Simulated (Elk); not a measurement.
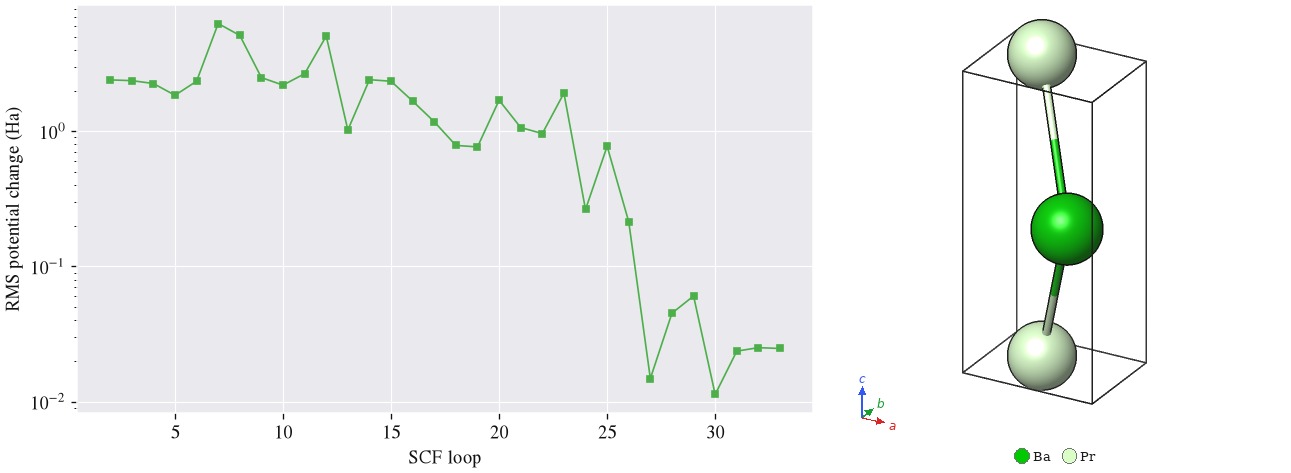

Beside the plot: the structure in its conventional cell.

The plot shows the SCF loops of a calculation: RMS potential change. The target for the potential change is 10⁻⁶ Ha, and the program also tests an averaged energy change.

The run: BaPr (P-6m2, 2 atoms in the cell), by DFT, PBE, all-electron APW+lo, Dirac cores, scalar-relativistic bands in Elk; R·Gmax 8, smearing of 0.054 eV, 10×10×5 k-mesh, collinear spins.

Q: How did this run end?

A: It did not finish: the time limit cut it off after 33 loops. The potential change comes down slowly and unevenly, and has reached only 0.025 when the run stops.

Q: What is the potential change at the start and at the end?

A: It starts near 2.4 and ends near 0.025 Ha.

The Elk run behind this (2 atoms in its input) was stopped at its time limit after 5.7 min of wall time on one thread (processor not recorded). The command was `OMP_NUM_THREADS=1 elk`.
